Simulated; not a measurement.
# Structure of MgS

MgS, hexagonal, space group P6₃mc (No. 186), with a = 3.985 Å and c = 6.358 Å. Cell and atoms were relaxed with LDA.

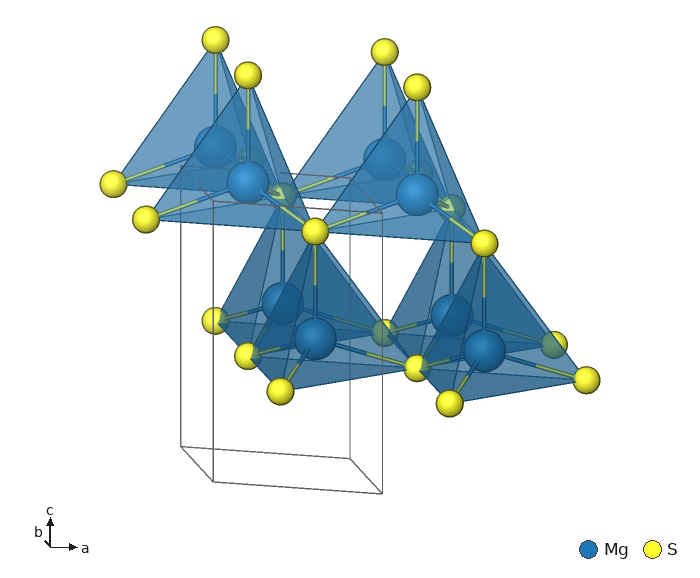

The Mg atoms sit inside the shaded polyhedra. Thin lines mark the conventional cell. Atoms beyond the cell are drawn where they complete the neighbours of those inside.

Each Mg has four S neighbours, 2.42–2.43 Å away, at the corners of a tetrahedron. The MgS₄ tetrahedra share corners with one another. Each S is bound to four Mg. The bonds link all atoms into one three-dimensional net.

The conventional cell holds 2 formula units in 87.5 Å³, which makes a density of 2.14 g/cm³. MgS normally takes another structure (Fm3̄m).

Measured cost: 8.7 s on 2 threads of Arm Neoverse V1, shared host (cell relaxation, LDA, MgS, 4 atoms, k-mesh 6×6×4, cutoff 420 eV).
